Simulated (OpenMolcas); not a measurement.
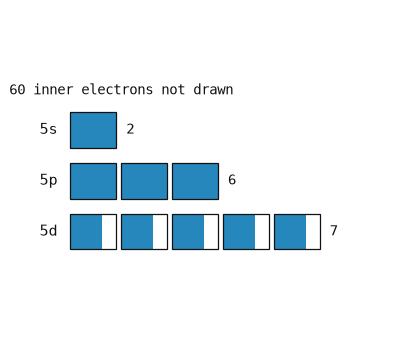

**Figure 1.** The outer shells of the leading configuration of the lowest level: a box for each of the 2l + 1 orbitals, shaded by the share of the shell that is filled, with the electron count at the right.

# Multiconfigurational calculation for Pt³⁺

- system: Pt³⁺.
- method: state-averaged CASSCF, active space 7 electrons in the shell 5d, basis ANO-R1, X2C scalar Hamiltonian, spin-orbit coupling by RASSI with atomic mean-field integrals (OpenMolcas)

Input:
```
&GATEWAY
Coord
1

Pt 0.0 0.0 0.0
Basis=ANO-R1
Group=XYZ
NoMove
AngMom=0.0 0.0 0.0
AMFI
&SEWARD
&RASSCF
FileOrb=start.orb
Symmetry=1
Spin=4
nActEl=7 0 0
Inactive=15 19
Ras2=5 0
CIRoot=10 10 1
SDav=10
CIMx=300
Iter=120 100
PrWF=0.3
OrbListing=Nothing
MaxOrb=0
Atom
>>> COPY $Project.JobIph JOB001
&RASSCF
FileOrb=start.orb
Symmetry=1
Spin=2
nActEl=7 0 0
Inactive=15 19
Ras2=5 0
CIRoot=40 40 1
SDav=40
CIMx=300
Iter=120 100
PrWF=0.3
OrbListing=Nothing
MaxOrb=0
Atom
CIOnly
>>> COPY $Project.JobIph JOB002
&RASSI
NrOfJobIphs=2 10 40
1 2 3 4 5 6 7 8 9 10
1 2 3 4 5 6 7 8 9 10 11 12 13 14 15 16 17 18 19 20 21 22 23 24 25 26 27
28 29 30 31 32 33 34 35 36 37 38 39 40
IphNames
JOB001
JOB002
EJob
SpinOrbit
DIPRint=1.0
SOCoupling=1000.0
Subsets=2
MEES
Property=10
'ANGMOM' 1 'ANGMOM' 2 'ANGMOM' 3 'MLTPL  1' 1 'MLTPL  1' 2 'MLTPL  1' 3
'AMFI' 1 'AMFI' 2 'AMFI' 3 'MLTPL  2' 6
SOProperty=3
'ANGMOM' 1 'ANGMOM' 2 'ANGMOM' 3
```

The file start.orb holds starting orbitals from an earlier step. A driver script formed the levels outside the program, from RASSI's spin-orbit matrix and the active-space energies, averaged over the components of each term or state.

Run as:
```bash
OMP_NUM_THREADS=1 MOLCAS_MEM=2252 MOLCAS_PROJECT=a pymolcas a.inp > a.log  # once for each step of the input, in one work folder
```

Log (extracts):
```
--- SEWARD ---
Basis set label: PT.ANO-R...7S5P4D2F.

      Electronic valence basis set:
      ------------------
      Associated Effective Charge  78.000000 au
      Associated Actual Charge     78.000000 au
      Nuclear Model: Finite nucleus - Gaussian distribution
        Gaussian exponent, Xi/bohr**(-2):  1.43099E+08

      Shell  nPrim  nBasis  Cartesian Spherical Contaminant
         s      26       7        X
         p      20       5        X
         d      15       4                 X
         f      10       2                 X
                  Relativistic X2C integrals
                  Atomic mean-field integrals
--- RASSCF ---
Wave function specifications:
      -----------------------------

      Number of closed shell electrons          68
      Number of electrons in active shells       7
      Max number of holes in RAS1 space          0
      Max nr of electrons in RAS3 space          0
      Number of inactive orbitals               34
      Number of active orbitals                  5
      Number of secondary orbitals              17
      Spin quantum number                      1.5
      State symmetry                             1
Orbital specifications:
      -----------------------

      Symmetry species                           1   2
                                                ag  au
      Frozen orbitals                            0   0
      Inactive orbitals                         15  19
      Active orbitals                            5   0
      RAS1 orbitals                              0   0
      RAS2 orbitals                              5   0
      RAS3 orbitals                              0   0
      Secondary orbitals                         7  10
      Deleted orbitals                           0   0
      Number of basis functions                 27  29
      Number of CSFs                            10
      Number of root(s) required                10
      Iter CI   SX   CI       RASSCF       Energy    max ROT     max BLB   max BLB  Level Ln srch  Step   QN
          iter iter root      energy       change     param      element    value   shift minimum  type update
 Nr of preliminary CI iterations:   1
      Total energies have been shifted. Add               -18000.00 au
        1   1    2    0  -408.33050861    0.00E+00   2.75E-09    2  22 1  2.58E-07   0.00   0.00    SX    NO
        2   1    1    0  -408.33050861   -2.55E-11   0.00E+00   15  22 1  2.24E-09   0.00   0.00    SX    NO
        3   1    1    0  -408.33050861   -1.09E-11   0.00E+00   15  22 1  2.24E-09   0.00   0.00    SX    NO
        4   1    1    0  -408.33050861    7.28E-12   0.00E+00   15  22 1  2.24E-09   0.00   0.00    SX    NO
      Convergence after  4 iterations
        5   1    1    0  -408.33050861    1.82E-11   0.00E+00   15  22 1  2.24E-09   0.00   0.00    SX    NO
      Natural orbitals and occupation numbers for root  1
      sym 1:   1.038645   1.961355   1.961355   1.000000   1.038645
      Natural orbitals and occupation numbers for root  2
      sym 1:   1.946614   1.000000   1.053386   1.946614   1.053386
      Natural orbitals and occupation numbers for root  3
      sym 1:   1.662119   1.337881   1.662119   1.000000   1.337881
::    RASSCF root number  1 Total energy: -18408.34871201
::    RASSCF root number  2 Total energy: -18408.34871201
::    RASSCF root number  3 Total energy: -18408.34871201
::    RASSCF root number  4 Total energy: -18408.34871201
::    RASSCF root number  5 Total energy: -18408.34871201
::    RASSCF root number  6 Total energy: -18408.34871201
::    RASSCF root number  7 Total energy: -18408.34871201
::    RASSCF root number  8 Total energy: -18408.28803399
::    RASSCF root number  9 Total energy: -18408.28803399
::    RASSCF root number 10 Total energy: -18408.28803399
--- RASSCF ---
Wave function specifications:
      -----------------------------

      Number of closed shell electrons          68
      Number of electrons in active shells       7
      Max number of holes in RAS1 space          0
      Max nr of electrons in RAS3 space          0
      Number of inactive orbitals               34
      Number of active orbitals                  5
      Number of secondary orbitals              17
      Spin quantum number                      0.5
      State symmetry                             1
Orbital specifications:
      -----------------------

      Symmetry species                           1   2
                                                ag  au
      Frozen orbitals                            0   0
      Inactive orbitals                         15  19
      Active orbitals                            5   0
      RAS1 orbitals                              0   0
      RAS2 orbitals                              5   0
      RAS3 orbitals                              0   0
      Secondary orbitals                         7  10
      Deleted orbitals                           0   0
      Number of basis functions                 27  29
      Number of CSFs                            40
      Number of root(s) required                40
      Iter CI   SX   CI       RASSCF       Energy    max ROT     max BLB   max BLB  Level Ln srch  Step   QN
          iter iter root      energy       change     param      element    value   shift minimum  type update
 Nr of preliminary CI iterations:   1
        1   1    0    0-18408.23744761    0.00E+00   0.00E+00   20  27 1 -8.69E-03*  0.00   0.00    SX    NO
      Natural orbitals and occupation numbers for root  1
      sym 1:   1.385087   1.471910   1.300018   1.519478   1.323507
      Natural orbitals and occupation numbers for root  2
      sym 1:   1.462892   1.535428   1.365968   1.293398   1.342314
      Natural orbitals and occupation numbers for root  3
      sym 1:   1.309140   1.461318   1.526358   1.300413   1.402772
::    RASSCF root number  1 Total energy: -18408.28310365
::    RASSCF root number  2 Total energy: -18408.28310365
::    RASSCF root number  3 Total energy: -18408.28310365
::    RASSCF root number  4 Total energy: -18408.28310365
::    RASSCF root number  5 Total energy: -18408.28310365
::    RASSCF root number  6 Total energy: -18408.28310365
::    RASSCF root number  7 Total energy: -18408.28310365
::    RASSCF root number  8 Total energy: -18408.28310365
::    RASSCF root number  9 Total energy: -18408.28310365
::    RASSCF root number 10 Total energy: -18408.26287764
::    RASSCF root number 11 Total energy: -18408.26287764
::    RASSCF root number 12 Total energy: -18408.26287764
::    RASSCF root number 13 Total energy: -18408.26287764
::    RASSCF root number 14 Total energy: -18408.26287764
::    RASSCF root number 15 Total energy: -18408.26287764
::    RASSCF root number 16 Total energy: -18408.26287764
::    RASSCF root number 17 Total energy: -18408.26287764
::    RASSCF root number 18 Total energy: -18408.26287764
::    RASSCF root number 19 Total energy: -18408.26287764
::    RASSCF root number 20 Total energy: -18408.26287764
::    RASSCF root number 21 Total energy: -18408.26287764
::    RASSCF root number 22 Total energy: -18408.26287764
::    RASSCF root number 23 Total energy: -18408.26287764
::    RASSCF root number 24 Total energy: -18408.25454591
::    RASSCF root number 25 Total energy: -18408.25454591
::    RASSCF root number 26 Total energy: -18408.25454591
::    RASSCF root number 27 Total energy: -18408.25454591
::    RASSCF root number 28 Total energy: -18408.25454591
::    RASSCF root number 29 Total energy: -18408.20219963
::    RASSCF root number 30 Total energy: -18408.20219963
--- RASSI ---
SPIN-FREE ENERGIES:
  (Shifted by EMIN (a.u.) =     -18408.3487120119)

 SF State       Relative EMIN(au)   Rel lowest level(eV)    D:o, cm**(-1)      L_eff

     1             0.0000000000        0.0000000000              0.0000         3.0
     2             0.0000000000        0.0000000000              0.0000         3.0
     3             0.0000000000        0.0000000000              0.0000         3.0
     4             0.0000000000        0.0000000000              0.0000         3.0
     5             0.0000000000        0.0000000000              0.0000         3.0
     6             0.0000000000        0.0000000000              0.0000         3.0
     7             0.0000000000        0.0000000000              0.0000         3.0
     8             0.0606780176        1.6511329724          13317.2855         1.0
     9             0.0606780176        1.6511329724          13317.2855         1.0
    10             0.0606780176        1.6511329724          13317.2855         1.0
    11             0.0656083632        1.7852945111          14399.3713         4.0
    12             0.0656083632        1.7852945111          14399.3713         4.0
    13             0.0656083632        1.7852945111          14399.3713         4.0
    14             0.0656083632        1.7852945111          14399.3713         4.0
    15             0.0656083632        1.7852945111          14399.3713         4.0
    16             0.0656083632        1.7852945111          14399.3713         4.0
    17             0.0656083632        1.7852945111          14399.3713         4.0
    18             0.0656083632        1.7852945111          14399.3713         4.0
    19             0.0656083632        1.7852945111          14399.3713         4.0
    20             0.0858343690        2.3356721684          18838.4665         2.7
    21             0.0858343690        2.3356721684          18838.4665         4.8
    22             0.0858343690        2.3356721684          18838.4665         4.3
    23             0.0858343690        2.3356721684          18838.4665         4.8
    24             0.0858343690        2.3356721684          18838.4665         4.4
    25             0.0858343690        2.3356721684          18838.4665         4.9
    26             0.0858343690        2.3356721684          18838.4665         4.8
    27             0.0858343690        2.3356721684          18838.4665         4.8
    28             0.0858343690        2.3356721684          18838.4665         4.9
    29             0.0858343690        2.3356721684          18838.4665         3.1
    30             0.0858343690        2.3356721684          18838.4665         4.3
    31             0.0858343690        2.3356721684          18838.4665         4.5
    32             0.0858343690        2.3356721684          18838.4665         4.5
    33             0.0858343690        2.3356721684          18838.4665         4.6
    34             0.0941661048        2.5623902489          20667.0711         2.0
    35             0.0941661048        2.5623902489          20667.0711         2.0
    36             0.0941661048        2.5623902489          20667.0711         2.0
    37             0.0941661048        2.5623902489          20667.0711         2.0
    38             0.0941661048        2.5623902489          20667.0711         2.0
    39             0.1465123866        3.9868051410          32155.7520         3.0
    40             0.1465123866        3.9868051410          32155.7520         3.0
Eigenvalues of complex Hamiltonian:
   -----------------------------------
  (Shifted by EMIN (a.u.) =     -18408.3487120119)

 SO State       Relative EMIN(au)   Rel lowest level(eV)    D:o, cm**(-1)     J-value

     1            -0.0510107910        0.0000000000              0.0000         4.0
     2            -0.0510107910        0.0000000000              0.0000         3.0
     3            -0.0510107910        0.0000000000              0.0000         3.3
     4            -0.0510107910        0.0000000000              0.0000         3.1
     5            -0.0510107910        0.0000000000              0.0000         3.8
     6            -0.0510107910        0.0000000000              0.0000         3.9
     7            -0.0510107910        0.0000000000              0.0000         3.3
     8            -0.0510107910        0.0000000000              0.0000         3.6
     9            -0.0510107910        0.0000000000              0.0000         4.0
    10            -0.0510107910        0.0000000000              0.0000         3.7
    11            -0.0046346562        1.2619589180          10178.3851         2.8
    12            -0.0046346562        1.2619589180          10178.3851         2.8
    13            -0.0046346562        1.2619589180          10178.3851         2.5
    14            -0.0046346562        1.2619589180          10178.3851         2.4
    15            -0.0046346562        1.2619589180          10178.3851         3.1
    16            -0.0046346562        1.2619589180          10178.3851         3.1
    17            -0.0046346562        1.2619589180          10178.3851         2.7
    18            -0.0046346562        1.2619589180          10178.3851         2.9
    19             0.0050119016        1.5244551271          12295.5598         1.4
    20             0.0050119016        1.5244551270          12295.5598         1.1
    21             0.0050119016        1.5244551270          12295.5598         0.9
    22             0.0050119016        1.5244551271          12295.5598         1.2
    23             0.0054282281        1.5357839492          12386.9329         2.1
    24             0.0054282281        1.5357839492          12386.9329         2.1
    25             0.0054282281        1.5357839492          12386.9329         1.9
    26             0.0054282281        1.5357839492          12386.9329         1.7
    27             0.0054282281        1.5357839492          12386.9329         2.2
    28             0.0054282281        1.5357839492          12386.9329         1.7
    29             0.0325799669        2.2746204011          18346.0508         0.9
    30             0.0325799669        2.2746204011          18346.0508         1.2
    31             0.0325799669        2.2746204011          18346.0508         1.3
    32             0.0325799669        2.2746204011          18346.0508         1.1
    33             0.0413157148        2.5123322094          20263.3258         2.0
    34             0.0413157148        2.5123322095          20263.3258         2.0
    35             0.0413157148        2.5123322094          20263.3258         2.2
    36             0.0413157148        2.5123322095          20263.3258         1.9
    37             0.0413157148        2.5123322094          20263.3258         1.7
    38             0.0413157148        2.5123322094          20263.3258         2.0
    39             0.0430846711        2.5604679635          20651.5669         3.5
    40             0.0430846711        2.5604679635          20651.5669         3.8
    41             0.0430846711        2.5604679633          20651.5669         3.4
Weights of the five most important spin-orbit-free states for each spin-orbit state.

 SO State  Total energy (au)           Spin-free states, spin, and weights
 -------------------------------------------------------------------------------------------------------
    1        -0.051011       6 1.5  0.1866    5 1.5  0.1676    7 1.5  0.1557    4 1.5  0.1478    3 1.5  0.0738
    2        -0.051011       3 1.5  0.1706    2 1.5  0.1554    5 1.5  0.1401    1 1.5  0.1244    7 1.5  0.1033
    3        -0.051011       5 1.5  0.2247    4 1.5  0.1637    2 1.5  0.1289    6 1.5  0.1196    3 1.5  0.0859
    4        -0.051011       3 1.5  0.1948    1 1.5  0.1737    5 1.5  0.1282    4 1.5  0.1114    6 1.5  0.1008
    5        -0.051011       3 1.5  0.2368    1 1.5  0.1966    2 1.5  0.1256    6 1.5  0.0944    4 1.5  0.0859
    6        -0.051011       2 1.5  0.1602    5 1.5  0.1528    6 1.5  0.1470    7 1.5  0.1358    1 1.5  0.1183
    7        -0.051011       7 1.5  0.1953    3 1.5  0.1702    1 1.5  0.1166    2 1.5  0.0975    4 1.5  0.0940
    8        -0.051011       4 1.5  0.1994    5 1.5  0.1528    1 1.5  0.1466    6 1.5  0.1412    7 1.5  0.1398
    9        -0.051011       7 1.5  0.2491    4 1.5  0.1605    2 1.5  0.1334    1 1.5  0.1047    5 1.5  0.1011
   10        -0.051011       2 1.5  0.2354    6 1.5  0.1766    3 1.5  0.1346    1 1.5  0.1272    4 1.5  0.1105
   11        -0.004635       4 1.5  0.2293    2 1.5  0.1674    1 1.5  0.1314    3 1.5  0.1285    6 1.5  0.1223
   12        -0.004635       5 1.5  0.2222    4 1.5  0.1849    2 1.5  0.1641    1 1.5  0.1592    6 1.5  0.1178
```

Spin-orbit levels, grouped by J and assigned:

```
Configuration                  Level  E (cm⁻¹)  LS purity (%)  Landé g
          5d⁷                  ⁴F₉/₂         0             85    1.299
          5d⁷                  ⁴F₇/₂    10,180             96    1.225
          5d⁷  J = 3/2 (even, mixed)    12,300             32    0.988
          5d⁷                  ⁴F₅/₂    12,390             67    1.109
          5d⁷  J = 3/2 (even, mixed)    18,350             45    1.030
          5d⁷                  ⁴P₅/₂    20,260             81    1.498
          5d⁷                  ²G₉/₂    20,650             59    1.086
          5d⁷                  ⁴P₁/₂    24,270             67    2.005
          5d⁷                 ²H₁₁/₂    27,420            100    1.091
          5d⁷                  ²G₇/₂    28,480             87    0.925
          5d⁷  J = 3/2 (even, mixed)    32,630             42    1.235
          5d⁷                  ²D₅/₂    33,140             73    1.204
          5d⁷                  ²P₁/₂    38,110             67    1.331
          5d⁷                  ²H₉/₂    38,340             72    0.969
          5d⁷                  ²F₅/₂    40,060             89    0.896
          5d⁷  J = 3/2 (even, mixed)    46,500             43    0.999
          5d⁷                  ²F₇/₂    46,710             89    1.121
          5d⁷                  ²D₃/₂    63,100             84    0.815
          5d⁷                  ²D₅/₂    67,280             89    1.181
```

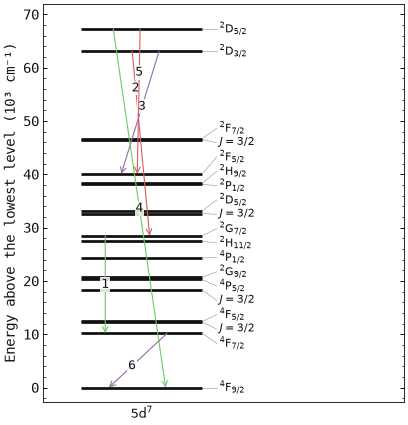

**Figure 2.** Levels of Pt³⁺ (platinum, Z = 78) with 6 numbered transitions. Rates are at computed energies.

| No. | Upper | Lower | Type | λ (vacuum) | A (s⁻¹) |
| --- | --- | --- | --- | --- | --- |
| 1 | 5d⁷ ²G₇/₂ | 5d⁷ ⁴F₇/₂ | M1 | 546 nm | 9.7 |
| 2 | 5d⁷ ²D₃/₂ | 5d⁷ ²G₇/₂ | E2 | 289 nm | 15 |
| 3 | 5d⁷ ²D₃/₂ | 5d⁷ ²F₅/₂ | M1 | 434 nm | 9.0 |
| 4 | 5d⁷ ²D₅/₂ | 5d⁷ ⁴F₉/₂ | E2 | 149 nm | 10 |
| 5 | 5d⁷ ²D₅/₂ | 5d⁷ ²F₅/₂ | M1 | 367 nm | 44 |
| 6 | 5d⁷ ⁴F₇/₂ | 5d⁷ ⁴F₉/₂ | M1 | 982 nm | 32 |

Line 5 has the largest rate; it falls in the ultraviolet region.

Results in brief:

- outcome: converged
- lowest level: 5d⁷ ⁴F₉/₂
- first excited level: 5d⁷ ⁴F₇/₂, 10,178 cm⁻¹
- energy of the lowest spin-free term: −18408.34871 hartree
- energy of the lowest spin-orbit level: −18408.39972 hartree
- largest spread among components of a term: 0.0 cm⁻¹
- hardware: 1 thread of Arm Neoverse V1, 24 GiB of memory available, shared host
- wall time: 13 s

Remarks:

Without dynamic correlation the splittings between terms come out too large, often by 20 to 50 %. Limits: small basis contracted for the neutral atom, rough for a high charge; only configurations of the active space are included.
